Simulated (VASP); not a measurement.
# The band structure of La₃In, by element

La₃In in the cubic space group Pm3̄m, a = 5.085 Å. Computed with LDA in VASP (6 × 6 × 6 k-points). The size of the dots shows how much of each state lies on each element, as shares of the weight projected on atoms.

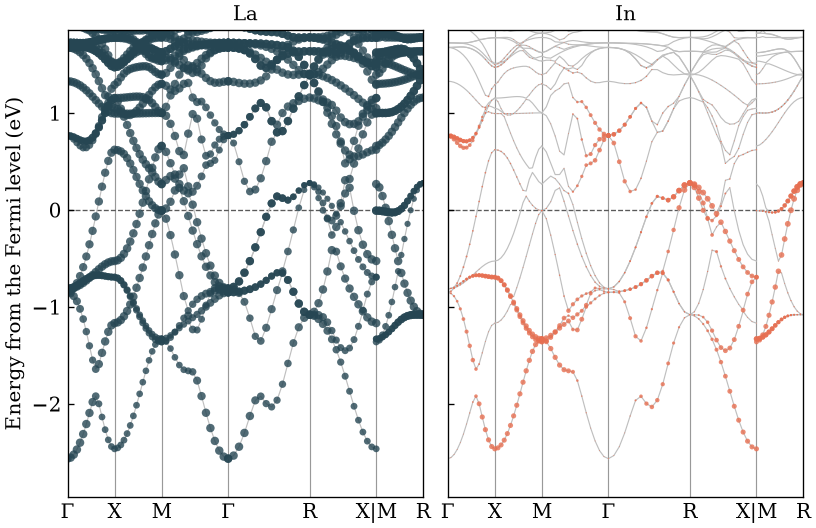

Within 0.3 eV of the Fermi level the states on these lines have 82 % of their weight on La and 18 % on In. The run leaves out spin–orbit coupling, which for In splits and shifts bands noticeably.

Run time: 83 s on 4 MPI ranks of Intel Xeon Platinum 8488C (Sapphire Rapids), shared host (VASP, SCF and bands, LDA, La3In, 4 atoms, k-mesh 6×6×6, cutoff 400 eV).
